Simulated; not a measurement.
# AlN (F-43m): B_N, q = −1

One charge state (−1) of a substitutional impurity in AlN (F-43m), run in a cell of 54 host atoms with 1 N taken out and 1 B put in.

Calculated with an electronic-structure code; plane-wave PAW DFT, r2SCAN; relaxation and single points of a defect supercell at fixed charge in a uniform background.

## (1) Starting point

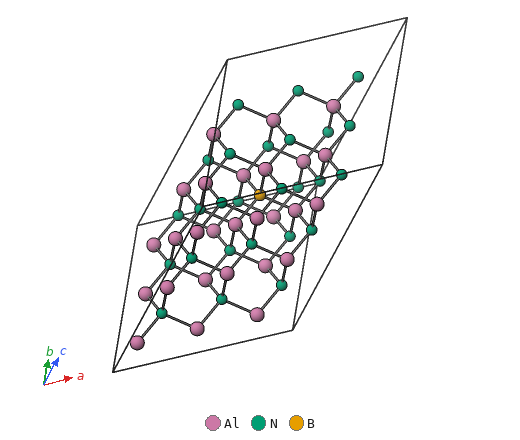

The starting structure, seen from a free direction (aluminium pink, nitrogen teal, boron orange).

The cell holds 54 atoms: 27 Al, 26 N and 1 B. Cell: a = 9.269 Å, b = 9.269 Å, c = 9.269 Å, α = 60.0°, β = 60.0°, γ = 60.0°. It derives from AlN (space group F-43m). Nearest the centre at fractional (0.417, 0.417, 0.417): B28 at 0.00 Å, Al29 at 1.89 Å, Al45 at 1.89 Å, Al33 at 1.89 Å, Al27 at 1.89 Å, N30 at 3.09 Å, N24 at 3.09 Å, N12 at 3.09 Å. The cell carries charge −1.

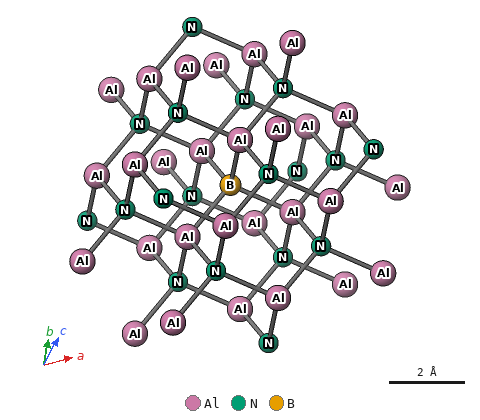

The atoms within 5 Å of the centre.

Coordinates:

```xyz
54
Lattice="0.0000 6.5542 6.5542 6.5542 0.0000 6.5542 6.5542 6.5542 0.0000" Properties=species:S:1:pos:R:3 pbc="T T T"
Al    0.0000    0.0000    0.0000
N     1.0924    1.0924    1.0924
Al    2.1847    2.1847    0.0000
N     3.2771    3.2771    1.0924
Al    4.3695    4.3695    0.0000
N     5.4618    5.4618    1.0924
Al    2.1847    0.0000    2.1847
N     3.2771    1.0924    3.2771
Al    4.3695    2.1847    2.1847
N     5.4618    3.2771    3.2771
Al    6.5542    4.3695    2.1847
N     7.6466    5.4618    3.2771
Al    4.3695    0.0000    4.3695
N     5.4618    1.0924    5.4618
Al    6.5542    2.1847    4.3695
N     7.6466    3.2771    5.4618
Al    8.7389    4.3695    4.3695
N     9.8313    5.4618    5.4618
Al    0.0000    2.1847    2.1847
N     1.0924    3.2771    3.2771
Al    2.1847    4.3695    2.1847
N     3.2771    5.4618    3.2771
Al    4.3695    6.5542    2.1847
N     5.4618    7.6466    3.2771
Al    2.1847    2.1847    4.3695
N     3.2771    3.2771    5.4618
Al    4.3695    4.3695    4.3695
B     5.4618    5.4618    5.4618
Al    6.5542    6.5542    4.3695
N     7.6466    7.6466    5.4618
Al    4.3695    2.1847    6.5542
N     5.4618    3.2771    7.6466
Al    6.5542    4.3695    6.5542
N     7.6466    5.4618    7.6466
Al    8.7389    6.5542    6.5542
N     9.8313    7.6466    7.6466
Al    0.0000    4.3695    4.3695
N     1.0924    5.4618    5.4618
Al    2.1847    6.5542    4.3695
N     3.2771    7.6466    5.4618
Al    4.3695    8.7389    4.3695
N     5.4618    9.8313    5.4618
Al    2.1847    4.3695    6.5542
N     3.2771    5.4618    7.6466
Al    4.3695    6.5542    6.5542
N     5.4618    7.6466    7.6466
Al    6.5542    8.7389    6.5542
N     7.6466    9.8313    7.6466
Al    4.3695    4.3695    8.7389
N     5.4618    5.4618    9.8313
Al    6.5542    6.5542    8.7389
N     7.6466    7.6466    9.8313
Al    8.7389    8.7389    8.7389
N     9.8313    9.8313    9.8313
```

The host's dielectric constants go in as inputs: 4.64 for the electrons alone, 8.51 with the ions, computed on the host (DFPT, PBEsol, on the r2SCAN cell), and a cell off the functional's own equilibrium shifts the ionic part.

The cell's shortest repeat is 9.3 Å.

Spin is on, and the cell's moment is fixed at 1 μB.

## (2) Geometry, r2SCAN

Each atom starts 0.05 Å or so off its site in a random direction: a symmetric start keeps its symmetry, and would miss off-centre moves and Jahn–Teller distortions. Forces are taken at one point at (¼, ¼, ¼). The cell holds 1 electron more than the neutral one, with a uniform background that keeps it neutral on the whole. The electron count is odd, so at least one spin is unpaired; this run locks the moment at 1 μB.

File qm1_M1.relax/input.yaml:

```yaml
crystal:
  lattice:
    - [0.0, 6.55418986, 6.55418986]
    - [6.55418986, 0.0, 6.55418986]
    - [6.55418986, 6.55418986, 0.0]
  atoms:
    - { symbol: Al, position: [0.0, 0.0, 0.0] }
    - { symbol: "N", position: [0.08333333, 0.08333333, 0.08333333] }
    - { symbol: Al, position: [0.0, 0.0, 0.33333333] }
    - { symbol: "N", position: [0.08333333, 0.08333333, 0.41666667] }
    - { symbol: Al, position: [0.0, 0.0, 0.66666667] }
    - { symbol: "N", position: [0.08333333, 0.08333333, 0.75] }
    - { symbol: Al, position: [0.0, 0.33333333, 0.0] }
    - { symbol: "N", position: [0.08333333, 0.41666667, 0.08333333] }
    - { symbol: Al, position: [0.0, 0.33333333, 0.33333333] }
    - { symbol: "N", position: [0.08333333, 0.41666667, 0.41666667] }
    - { symbol: Al, position: [0.0, 0.33333333, 0.66666667] }
    - { symbol: "N", position: [0.08333333, 0.41666667, 0.75] }
    - { symbol: Al, position: [0.0, 0.66666667, 0.0] }
    - { symbol: "N", position: [0.08333333, 0.75, 0.08333333] }
    - { symbol: Al, position: [0.0, 0.66666667, 0.33333333] }
    - { symbol: "N", position: [0.08333333, 0.75, 0.41666667] }
    - { symbol: Al, position: [0.0, 0.66666667, 0.66666667] }
    - { symbol: "N", position: [0.08333333, 0.75, 0.75] }
    - { symbol: Al, position: [0.33333333, 0.0, 0.0] }
    - { symbol: "N", position: [0.41666667, 0.08333333, 0.08333333] }
    - { symbol: Al, position: [0.33333333, 0.0, 0.33333333] }
    - { symbol: "N", position: [0.41666667, 0.08333333, 0.41666667] }
    - { symbol: Al, position: [0.33333333, 0.0, 0.66666667] }
    - { symbol: "N", position: [0.41666667, 0.08333333, 0.75] }
    - { symbol: Al, position: [0.33333333, 0.33333333, 0.0] }
    - { symbol: "N", position: [0.41666667, 0.41666667, 0.08333333] }
    - { symbol: Al, position: [0.33333333, 0.33333333, 0.33333333] }
    - { symbol: B, position: [0.41666667, 0.41666667, 0.41666667] }
    - { symbol: Al, position: [0.33333333, 0.33333333, 0.66666667] }
    - { symbol: "N", position: [0.41666667, 0.41666667, 0.75] }
    - { symbol: Al, position: [0.33333333, 0.66666667, 0.0] }
    - { symbol: "N", position: [0.41666667, 0.75, 0.08333333] }
    - { symbol: Al, position: [0.33333333, 0.66666667, 0.33333333] }
    - { symbol: "N", position: [0.41666667, 0.75, 0.41666667] }
    - { symbol: Al, position: [0.33333333, 0.66666667, 0.66666667] }
    - { symbol: "N", position: [0.41666667, 0.75, 0.75] }
    - { symbol: Al, position: [0.66666667, 0.0, 0.0] }
    - { symbol: "N", position: [0.75, 0.08333333, 0.08333333] }
    - { symbol: Al, position: [0.66666667, 0.0, 0.33333333] }
    - { symbol: "N", position: [0.75, 0.08333333, 0.41666667] }
    - { symbol: Al, position: [0.66666667, 0.0, 0.66666667] }
    - { symbol: "N", position: [0.75, 0.08333333, 0.75] }
    - { symbol: Al, position: [0.66666667, 0.33333333, 0.0] }
    - { symbol: "N", position: [0.75, 0.41666667, 0.08333333] }
    - { symbol: Al, position: [0.66666667, 0.33333333, 0.33333333] }
    - { symbol: "N", position: [0.75, 0.41666667, 0.41666667] }
    - { symbol: Al, position: [0.66666667, 0.33333333, 0.66666667] }
    - { symbol: "N", position: [0.75, 0.41666667, 0.75] }
    - { symbol: Al, position: [0.66666667, 0.66666667, 0.0] }
    - { symbol: "N", position: [0.75, 0.75, 0.08333333] }
    - { symbol: Al, position: [0.66666667, 0.66666667, 0.33333333] }
    - { symbol: "N", position: [0.75, 0.75, 0.41666667] }
    - { symbol: Al, position: [0.66666667, 0.66666667, 0.66666667] }
    - { symbol: "N", position: [0.75, 0.75, 0.75] }
  host:
    repeats: [3, 3, 3]
    atoms:
      - { symbol: Al, position: [0.0, 0.0, 0.0] }
      - { symbol: "N", position: [0.25, 0.25, 0.25] }
total_charge: -1
basis:
  ecutwfc: 500
  xc_grid: 2
hamiltonian:
  xc: r2scan
  pseudopotentials: { kind: paw, paw: { folder: soft_1 } }
kpoints:
  mp_grid: { grid: [1, 1, 1], shift: [0.25, 0.25, 0.25] }
magnetization:
  spin_polarized: true
  initial_magnetization: 1
  spin_locking: { lock_magnetization: hard }
scf:
  occupations: { method: fixed }
  max_iter: 80
output:
  forces: true
  charged_corrections:
    epsilon: 4.64
    static_epsilon: 8.51
    defect_position: [0.416667, 0.416667, 0.416667]
relax:
  f_tol: 0.02
  max_steps: 80
  random_displacement: { amplitude: 0.05, seed: 5334 }
checkpoint:
  write: "../qm1_M1.relax.run"
  compress: false
  write_wavefunctions: true
  write_every: 100000
```

Started as:

```console
$ dft run input.yaml --threads 4 --pin off --max-ram 7536MiB --backend cpu --events-out ev --progress --plain --runs-dir out
```

Numbers of over 12 decimals in the logs are rounded to 6 here.

Log:

```text
[... repeated set-up lines and file paths are left out, and long positions are rounded to six places ...]
Warning: This run holds its total moment fixed (magnetization.spin_locking.lock_magnetization: hard) and mixes its density by anderson or broyden (scf.mixing.algorithm, typed or taken by auto). [...]
Engine: dft, aarch64-unknown-linux-gnu
Pseudopotentials: kind: paw
Pseudopotential: Al, paw, valence charge 3, recommended cutoff 500 eV (meta_gga), soft_1/Al.paw
Pseudopotential: N, paw, valence charge 5, recommended cutoff 500 eV (meta_gga), soft_1/N.paw
Pseudopotential: B, paw, valence charge 3, recommended cutoff 500 eV (meta_gga), soft_1/B.paw
Functional definition: r2SCAN
  parameter k0 = 0.174
  parameter k1 = 0.065
  parameter a1 = 4.9479
  exchange = r2scan_x(k0 = k0, k1 = k1, a1 = a1)
  correlation = r2scan_c
Crystal: 54 atoms, lattice volume = 563.102 Å³
Basis set: ecut = 500 eV, 14331 PW (Γ), exchange–correlation on 144×144×144 points (8 copies of the dense FFT grid, shifted against one another)
Bands: 162, of which v1, the nominal top of the filled ones, is band 108 counted from 1 (107 counted from 0)
Symmetry: 1 space group operations
k-points: 1
Non-local potential: Al, projectors of the file, l = 0: 2, l = 1: 2, l = 2: 1
Non-local potential: N, projectors of the file, l = 0: 2, l = 1: 2, l = 2: 1
Non-local potential: B, projectors of the file, l = 0: 2, l = 1: 2, l = 2: 1
PAW form: soft (Blöchl's): semilocal exchange-correlation on the pseudo side does not see the compensation charge
PAW frozen core: Al, regenerated for the run's functional (the file was generated under x = pbe(κ = 0.804, μ = 0.219515), c = pbe(β = 0.066725))
PAW frozen core: N, regenerated for the run's functional (the file was generated under x = pbe(κ = 0.804, μ = 0.219515), c = pbe(β = 0.066725))
PAW frozen core: B, regenerated for the run's functional (the file was generated under x = pbe(κ = 0.804, μ = 0.219515), c = pbe(β = 0.066725))
PAW one-centre angular grid: Al, 302 points (default); XC on 160 Gauss nodes
PAW one-centre angular grid: N, 302 points (default); XC on 160 Gauss nodes
PAW one-centre angular grid: B, 302 points (default); XC on 223 of its mesh's 2233 points in the sphere
Initial density: superposition of atomic densities (chi_scale 0.1, normalization cell, long waves kept (reshape's long-wave potential 0.20 eV rms))
Starting moments: Σ|m| = 1 μB on 54 of 54 sites
Initial wavefunctions: pseudopotential atomic-orbital guess
Functional: x = r2scan, c = r2scan; τ floored in thin density (d = 2e-4 eV/Å³)
SCF iter   1: F=—  HF=-24847.048780 eV  |F-HF|=—  |Δ(HF+E_count)|=         —  Δρ=6.60e-2 (↑6.60e-2 ↓6.45e-2)  dr2=1.28e2  dr2_τ=3.53e0  dr2_m=1.17e-1  M=1.000 μB ∫|m|=1.010 μB  β_m=1.20  ethr=3.10e-3  ⟨swp⟩=5.0  Hψ=1068  notcnv=0  defer=102
preconditioner: auto → Resta (q_TF=auto, 2.324 Å⁻¹)  ε∞=3.3  [insulator: Δε(μ)=0.224 eV  Ē_g=15.029 eV  n_scr=112 (ndim 8)  ℏωp=22.9 eV  f_vac=0.000  ε∞_Penn≈3.3]
spin=Collinear: Resta preconditioning applied to the charge; magnetization (m = ρ↑ − ρ↓) channel mixes plain (no charge-response kernel on spin).
SCF iter   2: F=—  HF=-24823.262457 eV  |F-HF|=—  |Δ(HF+E_count)|=    2.38e1  Δρ=3.54e-2 (↑3.53e-2 ↓3.54e-2)  dr2=3.80e1  dr2_τ=2.43e-1  dr2_m=2.15e-2  M=1.000 μB ∫|m|=1.176 μB  β_m=1.20  ethr=3.10e-3  ⟨swp⟩=3.0  Hψ=571  notcnv=0  defer=102  κ⁻¹=1.0e0(r=1)
SCF iter   3: F=—  HF=-24818.368312 eV  |F-HF|=—  |Δ(HF+E_count)|=    4.89e0  Δρ=1.74e-2 (↑1.73e-2 ↓1.74e-2)  dr2=4.50e0  dr2_τ=4.57e-2  dr2_m=1.19e-2  M=1.000 μB ∫|m|=1.260 μB  β_m=1.20  ethr=3.10e-3  ⟨swp⟩=3.0  Hψ=569  notcnv=0  defer=102  κ⁻¹=6.3e-2(r=2)
SCF iter   4: F=—  HF=-24818.799634 eV  |F-HF|=—  |Δ(HF+E_count)|=   4.31e-1  Δρ=1.14e-2 (↑1.14e-2 ↓1.14e-2)  dr2=1.51e0  dr2_τ=2.15e-2  dr2_m=3.48e-4  M=1.000 μB ∫|m|=1.206 μB  β_m=1.20  ethr=2.09e-3  ⟨swp⟩=2.0  Hψ=350  notcnv=0  defer=104  κ⁻¹=7.7e-3(r=3)
SCF iter   5: F=—  HF=-24818.930362 eV  |F-HF|=—  |Δ(HF+E_count)|=   1.31e-1  Δρ=2.41e-3 (↑2.22e-3 ↓2.41e-3)  dr2=1.01e-1  dr2_τ=1.18e-3  dr2_m=1.10e-3  M=1.000 μB ∫|m|=1.178 μB  β_m=1.20  ethr=7.01e-4  ⟨swp⟩=2.0  Hψ=394  notcnv=0  defer=102  κ⁻¹=4.3e-4(r=4)
SCF iter   6: F=—  HF=-24818.943325 eV  |F-HF|=—  |Δ(HF+E_count)|=   1.30e-2  Δρ=8.70e-4 (↑8.49e-4 ↓8.70e-4)  dr2=1.41e-2  dr2_τ=1.32e-4  dr2_m=2.14e-4  M=1.000 μB ∫|m|=1.189 μB  β_m=1.20  ethr=4.71e-5  ⟨swp⟩=2.0  Hψ=507  notcnv=0  defer=105  κ⁻¹=1.7e-4(r=5)
SCF iter   7: F=—  HF=-24818.946022 eV  |F-HF|=—  |Δ(HF+E_count)|=   2.70e-3  Δρ=4.42e-4 (↑4.21e-4 ↓4.42e-4)  dr2=2.10e-3  dr2_τ=3.33e-5  dr2_m=4.23e-5  M=1.000 μB ∫|m|=1.186 μB  β_m=1.20  ethr=6.55e-6  ⟨swp⟩=2.0  Hψ=391  notcnv=0  defer=105  κ⁻¹=2.4e-5(r=6)
SCF iter   8: F=—  HF=-24818.946387 eV  |F-HF|=—  |Δ(HF+E_count)|=   3.65e-4  Δρ=2.62e-4 (↑2.58e-4 ↓2.62e-4)  dr2=9.26e-4  dr2_τ=1.16e-5  dr2_m=6.50e-6  M=1.000 μB ∫|m|=1.183 μB  β_m=1.20  ethr=9.76e-7  ⟨swp⟩=2.0  Hψ=391  notcnv=0  defer=105  κ⁻¹=4.1e-6(r=7)
SCF iter   9: F=—  HF=-24818.946710 eV  |F-HF|=—  |Δ(HF+E_count)|=   3.23e-4  Δρ=8.12e-5 (↑7.62e-5 ↓8.12e-5)  dr2=1.38e-4  dr2_τ=7.90e-7  dr2_m=1.19e-6  M=1.000 μB ∫|m|=1.182 μB  β_m=1.20  ethr=4.31e-7  ⟨swp⟩=2.0  Hψ=391  notcnv=0  defer=105  κ⁻¹=5.3e-7(r=8)
[...]
relax step   8: F+E_penalty+E_count = -24820.68515088 eV  Δ(F+E_penalty+E_count) = -7.763e-4 eV  max|allowed force component| = 2.415e-2 eV/Å  Δτ_max = 0.0105 Å  (9 SCF iters, accepted)
[...]
relax step   9: F+E_penalty+E_count = -24820.68550602 eV  Δ(F+E_penalty+E_count) = -3.551e-4 eV  max|allowed force component| = 1.402e-2 eV/Å  Δτ_max = 0.0078 Å  (9 SCF iters, accepted)
NSCF: frozen V_eff on 1 k-points
the band table was solved once a step of the walk had ended and its energy, with any forces and stress, was formed, with the checks that follow a solve (1878 applications of the Hamiltonian). They found nothing against the state; [...]
iter 1 solved again at ethr=5.75e-12 eV; its pass at ethr=3.10e-3 eV (dr2=1.24e-8 eV) is discarded
SCF iter   1: F=—  HF=-24820.685506 eV  |F-HF|=—  |Δ(HF+E_count)|=         —  Δρ=9.06e-7 (↑9.06e-7 ↓8.89e-7)  dr2=1.23e-8  dr2_τ=9.49e-11  dr2_m=1.63e-10  M=1.000 μB ∫|m|=1.212 μB  β_m=1.20  ethr=5.75e-12  ⟨swp⟩=1.0  Hψ=906  notcnv=0
SCF iter   2: F=-24820.685506 eV  HF=-24820.685506 eV  |F-HF|=2.17e-9  |Δ(HF+E_count)|=   2.41e-9  Δρ=6.53e-7 (↑6.53e-7 ↓6.43e-7)  dr2=6.68e-9  dr2_τ=4.27e-11  dr2_m=9.90e-12  M=1.000 μB ∫|m|=1.212 μB  ethr=5.74e-12  ⟨swp⟩=3.0  Hψ=549  notcnv=0
SCF 10 converged in 2 iterations: F = -24820.685506 eV  dr2 = 6.68e-9
NSCF: frozen V_eff on 1 k-points
the band table was solved once a step of the walk had ended and its energy, with any forces and stress, was formed, with the checks that follow a solve (1258 applications of the Hamiltonian). They found nothing against the state; [...]
SCF converged after 2 iterations
Stability not checked: this state was not tested for a lower state beside it, because the mixer in use, unlike msr1, does not test its closes by its own steps (another_mixer; see scf.mixing.algorithm and scf.lower_state_search)
Magnetization: 1.0000 μB (108.0000 up, 107.0000 down)
Absolute magnetization: 1.2157 μB (∫|ρ↑−ρ↓|, with the PAW one-centre terms)
Spin contamination: 0.0098 ħ² per cell (⟨S²⟩ above its minimum at these occupations)
Per-site moments (μB) at R_I (Å): [(-1.134498000316835e-5, 0.780161), (-0.000957148, 0.778601), (0.00144975, 0.769608), [... 51 left out ...]
Free energy (F): -24820.685506 eV
Harris-Foulkes:  -24820.685506 eV  (|F-HF|=2.17e-9)
Internal energy: -24820.685506 eV  (E = F + TS)
E sigma→0 (E₀):  -24820.685506 eV
Fermi energy:    8.948756 (↑ 8.789342, ↓ 8.948756) eV
--- Per-component energies (eV) ---
  E_band       = 332.711619
  E_kinetic    = 4210.589204
  E_local      = -5561.902783  (includes V_loc(G=0)·N_el)
  E_nonlocal   = 1155.585157
  E_hartree    = 2083.595284
  E_xc         = -2584.351830
  E_vxc        = -3155.877644  (∫ρ·V_xc dr)
  E_paw        = -16288.088406  (= ΣΔE_a)
  E_vpaw       = -649.916370  (= ΣTr[D̂ρ^β])
  E_aug_tail   = -0.000158  (compensation charges beyond the density's cutoff)
  E_vtau       = 167.043650  (kinetic-family band-sum trace: ∫τ·v_τ [+ j·A + Jᵃ·Aᵃ] dr)
  E_ewald      = -7833.701927
  E_core_change = -2.410046  (= ΣΔE_core)
  E_smearing   = -0.000000  (= −TS)
  E_closure    = -0.000000  (closes the sum)
  E_deformation_potential = -17.244587  (in the stress; not in F)
  Σ components = -24820.685506   (vs F -24820.685506, Δ=0.00e0)
--- Forces (eV/Å), atoms counted from 1 ---
  atom   1  Al    -0.00059172    -0.00069176     0.00000886
  atom   2  N      0.00017303    -0.00086610     0.00010279
  [... 9 atoms left out ...]
  atom  12  N     -0.00404452    -0.00061325     0.00026626
  [... 3 atoms left out ...]
  atom  16  N      0.00113808    -0.00227895     0.00353220
  [... 10 atoms left out ...]
  atom  27  Al    -0.00108402     0.00306174    -0.00753787
  atom  28  B      0.00403034    -0.00932767     0.01394082
  atom  29  Al    -0.00439551     0.00414326    -0.00408607
  atom  30  N     -0.00414377    -0.00443342    -0.00125971
  [... 2 atoms left out ...]
  atom  33  Al     0.00321060     0.00136905    -0.00750517
  atom  34  N      0.00609128     0.00185989     0.00888610
  [... 10 atoms left out ...]
  atom  45  Al    -0.00564517     0.00995210    -0.00773848
  atom  46  N      0.00130417    -0.00089160    -0.00143033
  [... 8 atoms left out ...]
  max |Σ_I F_I| component: 7.17e-3 eV/Å
--- Charged-cell corrections in eV (Makov–Payne, q = -1.000 e, ε = 8.510) ---
  F (periodic)     = -24820.685506  (uncorrected; the corrections below are reported, never added to it)
  E_corr1          = +0.295917  (monopole, q²α_M/2εL)
  F Makov-Payne    = -24820.389589  (F + E_corr1; no measured alignment; for a localised charge, not one spread in a band: unchecked)
  no potential alignment in this run, which stands beside a crystal: run the host's input off dft write-host-input, and read the two finished runs by dft place-levels (neither reads a slab, a wire or a sheet, whose cell leaves a vacuum)
--- Band table (eV) ---
  k-point 0 ↑: bands = ["-8.9726", "-8.2396", "-7.8522", "-7.8394", [... 154 left out ...] "18.0562", "18.3941", "18.6989", "18.7025"]
  k-point 0 ↓: bands = ["-8.9627", "-8.2282", "-7.8400", "-7.8213", [... 154 left out ...] "18.1423", "18.4300", "18.7172", "18.7222"]
--- Relaxed structure (9 steps of the walk, 8 accepted, 0 SCFs on fresh bases) ---
  F+E_penalty+E_count = -24820.68550602 eV   max|allowed force component| = 1.402e-2 eV/Å
  atoms:
    - { symbol: Al, position: [0.000154, -0.000996, -0.000761] }
    - { symbol: N, position: [0.083863, 0.081913, 0.083129] }
    [... 9 atoms left out ...]
    - { symbol: N, position: [0.074526, 0.417352, 0.756241] }
    [... 3 atoms left out ...]
    - { symbol: N, position: [0.083161, 0.750834, 0.415710] }
    [... 10 atoms left out ...]
    - { symbol: Al, position: [0.332183, 0.323287, 0.331225] }
    - { symbol: B, position: [0.417853, 0.408472, 0.417976] }
    - { symbol: Al, position: [0.322717, 0.335072, 0.675779] }
    - { symbol: N, position: [0.415756, 0.415532, 0.754950] }
    [... 2 atoms left out ...]
    - { symbol: Al, position: [0.336706, 0.669726, 0.335154] }
    - { symbol: N, position: [0.418918, 0.753055, 0.417933] }
    [... 10 atoms left out ...]
    - { symbol: Al, position: [0.675920, 0.335649, 0.321879] }
    - { symbol: N, position: [0.755500, 0.415629, 0.414921] }
    [... 8 atoms left out ...]
```

The job ended after 3.1 min (4 threads of Arm Neoverse V1, shared host; peak memory 1.8 GiB).

(Part 1 of 2 ends here.)

[Logs are printed without paths, hosts, clocks, repeated set-up lines and the standing remarks that a program may print on its own settings, such as how far it seeks lower states.]

[Hosts, paths, dates, database ids (printed as entryN), source tags and the programs' standing remarks are cut or masked in the printed files.]

[A defect's name tells the site on which it was built; relaxed atoms can leave that site.]

[For some hosts the program warned that the k-mesh of the response run may be too coarse for force constants and the static dielectric constant; such warnings are not shown here.]
